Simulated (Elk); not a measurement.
# Light absorbed by a sheet of ZnBr₂

A sheet of ZnBr₂, a = 3.912 Å in the plane. Its cell was built from a single layer of ZnCl₂, with all Cl replaced by Br. Elk computed the response with PBE, from independent transitions between the bands, on a mesh of 14 × 14 × 1 k-points, with Lorentzian lines of 0.30 eV full width, widened afterwards by a Gaussian of 0.34 eV to dampen the ripples of the k-mesh. The curve is for a free sheet in a vacuum, with light falling on it at a right angle.

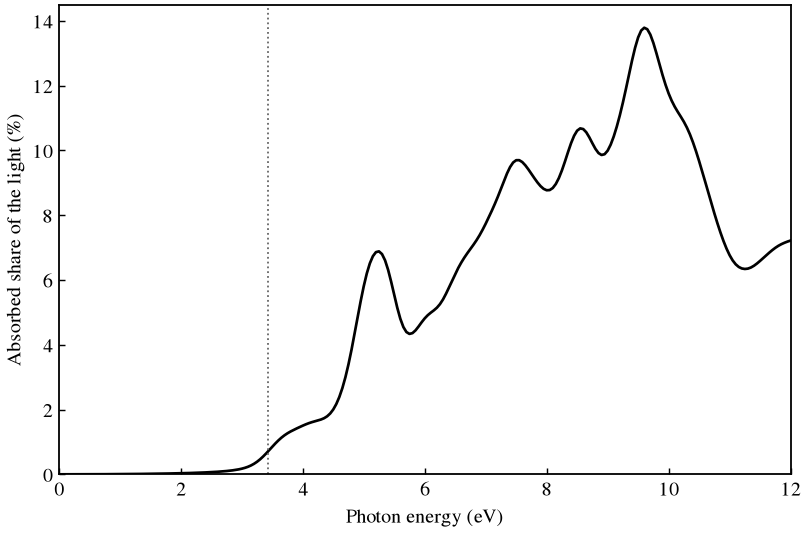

The dotted line marks the smallest vertical gap on the mesh, 3.43 eV. In the range drawn absorption is strongest at 9.6 eV, where the sheet takes up 13.8 % of the light. The first maximum lies at 5.2 eV with 6.9 %. At 4 eV it absorbs 1.5 %.

Weak waves in the curves can still stem from the k-mesh. The attraction between electron and hole, which binds excitons especially strongly in sheets, is left out. Local fields are left out too. PBE as a rule gives too small a gap, which the missing attraction, strong in sheets, offsets in part. Whether the sheet is stable in this form isn't tested.

Measured cost of this study's runs, whether or not they are used above (Elk, PBE, LAPW, ZnBr2, 3 atoms, k-mesh 14×14×1), all on 4 threads of Arm Neoverse V2, shared host:

| run | wall time |
| --- | --- |
| SCF | 3.2 min |
| independent-particle spectrum | 4 s |

Each time is that of one step. Some steps read the files of earlier runs, which need not all be listed here.
